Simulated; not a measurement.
# Structure of Nb₂N

Nb₂N (space group P3̄1m, No. 162), a = 5.236 Å and c = 4.919 Å. The picture shows the structure after relaxing cell and atoms with LDA.

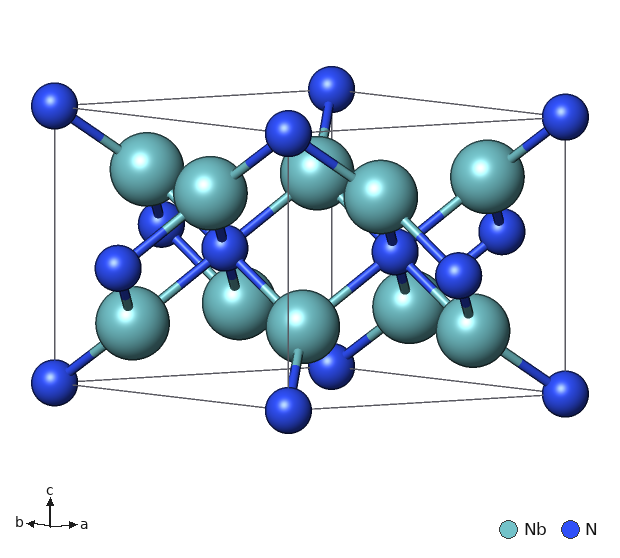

The frame is the conventional cell. Atoms beyond the cell are drawn where they complete the neighbours of those inside.

**How many N atoms surround each Nb, and how far away?** Three N, 2.13–2.14 Å away.

**And seen from N: to which atoms is it bound?** To six Nb.

**Which formula do these two numbers give?** Each Nb has 3 bonds to N and each N has 6 to Nb, so there are 3/6 N for each Nb: Nb₂N.

Whether Nb₂N takes this structure at room conditions isn't tested here.

Measured cost: 61 s on 1 thread of AMD EPYC 9R45 (Zen 5), shared host (cell relaxation, LDA, Nb2N, 9 atoms, k-mesh 9×9×8, cutoff 420 eV).
